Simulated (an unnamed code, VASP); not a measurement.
# Cross-check of Sn between VASP and the unnamed code, part 2 of 2

One calculation is typed for both programs; each brings its own data sets and cutoff. How far apart do they land?

VASP 6.6.1 and the unnamed code.

So far: Starting point; the unnamed code: single point, PBE; VASP: single point, PBE.

## Step 3: VASP: single point, PBE (continued)

Level of this step: PBE; plane waves and PAW (Sn) (VASP).

Numbers of over 12 decimals in the logs are rounded to 6 here.

From OUTCAR (step 3):

```text
ion  position               nearest neighbor table
   1  0.250  0.000  0.345-   3 2.81   4 2.81   8 2.86
   2  0.750  0.000  0.345-   3 2.81   4 2.81   7 2.86
   3  0.500  0.250  0.345-   1 2.81   2 2.81   5 2.86
   4  0.000  0.250  0.345-   1 2.81   2 2.81   6 2.86
   5  0.500  0.491  0.445-   3 2.86  12 2.87   8 2.88   7 2.88
   6  0.000  0.491  0.445-   4 2.86  11 2.87   8 2.88   7 2.88
   7  0.750  0.759  0.445-   2 2.86   9 2.87   6 2.88   5 2.88
   8  0.250  0.759  0.445-   1 2.86  10 2.87   6 2.88   5 2.88
   9  0.750  0.997  0.546-  11 2.83  12 2.83   7 2.87
  10  0.250  0.997  0.546-  11 2.83  12 2.83   8 2.87
  11  0.000  0.253  0.546-   9 2.83  10 2.83   6 2.87
  12  0.500  0.253  0.546-   9 2.83  10 2.83   5 2.87

  LATTYP: Found a simple orthorhombic cell.
 ALAT       =     6.4912000000
 B/A-ratio  =     1.4142135624
 C/A-ratio  =     3.6872491277

 Subroutine GETGRP returns: Found  4 space group operations
 (whereof  2 operations were pure point group operations)

The static configuration has the point symmetry C_1h.
 The point group associated with its full space group is C_2v.

 Found      4 irreducible k-points:

   k-points           NKPTS =      4   k-points in BZ     NKDIM =      4   number of bands    NBANDS=     52

   dimension x,y,z NGX =    48 NGY =   32 NGZ =  120
   dimension x,y,z NGXF=    96 NGYF=   64 NGZF=  240

   ENCUT  =  400.0 eV  29.40 Ry    5.42 a.u.  14.97 10.59 39.03*2*pi/ulx,y,z

   NELECT =      48.0000    total number of electrons

 k-points in reciprocal lattice and weights: Automatic mesh
   0.00000000  0.00000000  0.00000000       0.167
   0.50000000  0.00000000  0.00000000       0.167
   0.00000000  0.33333333  0.00000000       0.333
   0.50000000  0.33333333  0.00000000       0.333

 dipolmoment           0.000000      0.000000      0.002137 electrons x Angstroem

 average (electrostatic) potential at core
       1 -51.1901       2 -51.1901       3 -51.1901       4 -51.1901       5 -51.2959
       6 -51.2959       7 -51.2959       8 -51.2959       9 -51.1802      10 -51.1802
      11 -51.1802      12 -51.1802

 E-fermi :  -2.0534

 k-point     1 :       0.0000    0.0000    0.0000
  band No.  band energies     occupation
    ...
     19      -3.7262      2.00000
     20      -2.8872      2.00000
     21      -2.7019      2.00000
     22      -2.7019      2.00000
     23      -2.5678      2.00000
     24      -2.0031      0.25643
     25      -1.9332     -0.07075
     26      -1.9332     -0.07075
     27      -1.6902     -0.00000
     28      -0.9367     -0.00000
    ...

 k-point     2 :       0.5000    0.0000    0.0000
  band No.  band energies     occupation
    ...
     22      -2.5807      2.00000
     23      -2.3745      2.00005
     24      -2.3745      2.00005
     25      -2.2717      2.00845
     26      -2.2717      2.00845
     27      -1.2100     -0.00000
     28      -1.2100     -0.00000
     29      -0.0559     -0.00000
     30      -0.0559     -0.00000
     31       0.1826      0.00000
    ...

 k-point     3 :       0.0000    0.3333    0.0000
  band No.  band energies     occupation
    ...
     20      -2.8503      2.00000
     21      -2.7900      2.00000
     22      -2.7900      2.00000
     23      -2.5945      2.00000
     24      -2.3038      2.00227
     25      -1.8454     -0.01226
     26      -1.8454     -0.01226
     27      -1.7465     -0.00013
     28      -1.6262     -0.00000
     29      -0.6215     -0.00000
    ...

  Total        5.0226391      1.7865396      0.2372831      0.0000000      0.0000000      0.0000000
  in kB        5.6422212      2.0069233      0.2665538      0.0000000      0.0000000      0.0000000
  external PRESSURE =       2.6385661 kB  Pullay stress =       0.0000000 kB

  energy-cutoff  :      400.00
  volume of cell :     1426.24
      direct lattice vectors                 reciprocal lattice vectors
     9.179943076  0.000000000  0.000000000     0.108933137  0.000000000  0.000000000
     0.000000000  6.491200000  0.000000000     0.000000000  0.154054720  0.000000000
     0.000000000  0.000000000 23.934671538     0.000000000  0.000000000  0.041780394

 POSITION                                       TOTAL-FORCE (eV/Angst)
 -----------------------------------------------------------------------------------
      2.29499      0.00000      8.25000        -0.000000     -0.089246     -0.018665
      6.88496      0.00000      8.25000        -0.000000     -0.089246     -0.018665
      4.58997      1.62280      8.25000         0.000000      0.089246     -0.018665
      0.00000      1.62280      8.25000         0.000000      0.089246     -0.018665
      4.58997      3.19017     10.64556        -0.000000      0.001998      0.015661
      0.00000      3.19017     10.64556        -0.000000      0.001998      0.015661
      6.88496      4.92383     10.64556        -0.000000     -0.001998      0.015661
      2.29499      4.92383     10.64556        -0.000000     -0.001998      0.015661
      6.88496      6.47476     13.05663        -0.000000      0.011789      0.003004
      2.29499      6.47476     13.05663        -0.000000      0.011789      0.003004
      0.00000      1.63924     13.05663        -0.000000     -0.011789      0.003004
      4.58997      1.63924     13.05663        -0.000000     -0.011789      0.003004
 -----------------------------------------------------------------------------------
    total drift:                               -0.000000      0.000000      0.020510

  FREE ENERGIE OF THE ION-ELECTRON SYSTEM (eV)
  ---------------------------------------------------
  free  energy   TOTEN  =       -40.5177925978 eV

  energy  without entropy=      -40.5170794892  energy(sigma->0) =      -40.51755489

 vacuum level on the upper side and lower side of the slab         2.166         2.160

 total charge
# of ion       s       p       d       tot
------------------------------------------
    1        1.473   1.507   0.069   3.049
    2        1.473   1.507   0.069   3.049
    3        1.473   1.507   0.069   3.049
    4        1.473   1.507   0.069   3.049
    5        1.438   1.587   0.089   3.114
    6        1.438   1.587   0.089   3.114
    7        1.438   1.587   0.089   3.114
    8        1.438   1.587   0.089   3.114
    9        1.475   1.490   0.067   3.032
   10        1.475   1.490   0.067   3.032
   11        1.475   1.490   0.067   3.032
   12        1.475   1.490   0.067   3.032
--------------------------------------------------
tot         17.544  18.336   0.898  36.777

[... 1 further part left out ...]
```

## Step 4: Side by side

Known differences besides the PAW data sets themselves: the data sets hold 168 valence electrons in the unnamed code (default PAW (the set named soft_2) files) and 48 in VASP; the cutoff is 420 eV in the unnamed code and 400 eV in VASP (PREC = Normal, projectors in real space); VASP leaves aspherical gradient terms in its spheres out (LASPH is not set), the unnamed code keeps them. Total energies have different zeros and are not compared.

Compared:

| quantity | unnamed code | VASP | difference |
| --- | --- | --- | --- |
| work function, lower of the two faces (eV) | 4.22 | 4.21 | 0.00 |
| work function, higher of the two faces (eV) | 4.22 | 4.22 | 0.00 |

Forces on 10 of the 12 atoms, picked by the larger force of the two programs (eV/Å; atoms numbered as in POSCAR):

| atom | unnamed code x, y, z | VASP x, y, z |
| --- | --- | --- |
| Sn1 | 0.000, -0.087, -0.023 | 0.000, -0.089, -0.019 |
| Sn2 | 0.000, -0.087, -0.023 | 0.000, -0.089, -0.019 |
| Sn3 | 0.000, 0.087, -0.023 | 0.000, 0.089, -0.019 |
| Sn4 | 0.000, 0.087, -0.023 | 0.000, 0.089, -0.019 |
| Sn5 | 0.000, 0.006, 0.016 | 0.000, 0.002, 0.016 |
| Sn6 | 0.000, 0.006, 0.016 | 0.000, 0.002, 0.016 |
| Sn7 | 0.000, -0.006, 0.016 | 0.000, -0.002, 0.016 |
| Sn8 | 0.000, -0.006, 0.016 | 0.000, -0.002, 0.016 |
| Sn9 | 0.000, 0.014, 0.007 | 0.000, 0.012, 0.003 |
| Sn10 | 0.000, 0.014, 0.007 | 0.000, 0.012, 0.003 |

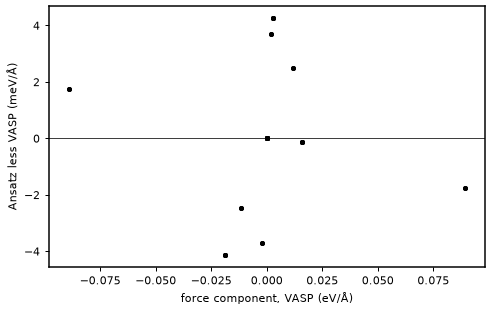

Difference of the force components against their size.

The forces differ by 2.5 meV/Å r.m.s., which is 8.2 % of the r.m.s. force of 0.03 eV/Å (both taken over all components).

## Step 5: What came out

```yaml
r_m_s_force_difference_single_point_pbe: 2.5 meV/Å
```

The r.m.s. force difference is 2.5 meV/Å (single point, PBE), within the 12 meV/Å picked in this series as the mark of a large difference. How closely two codes agree says nothing of how well the functional describes the real material.

Run times and hardware (PBE, Sn, 12 atoms, k-mesh 2×3×1), on shared hosts:

| program | run | cutoff | hardware | wall time |
| --- | --- | --- | --- | --- |
| VASP | SCF and DOS | 400 eV | 4 MPI ranks of Intel Xeon 6975P-C (Granite Rapids) | not given |
| unnamed code | SCF | 420 eV | 4 threads of Arm Neoverse V1 | 22 s |

[Lines on the potential files, build, host, timing and source positions are cut from VASP's logs without a mark.]

[Logs are printed without paths, hosts, clocks, repeated set-up lines and the standing remarks that a program may print on its own settings, such as how far it seeks lower states.]

[Hosts, paths, dates, database ids (printed as entryN), source tags and the programs' standing remarks are cut or masked in the printed files.]
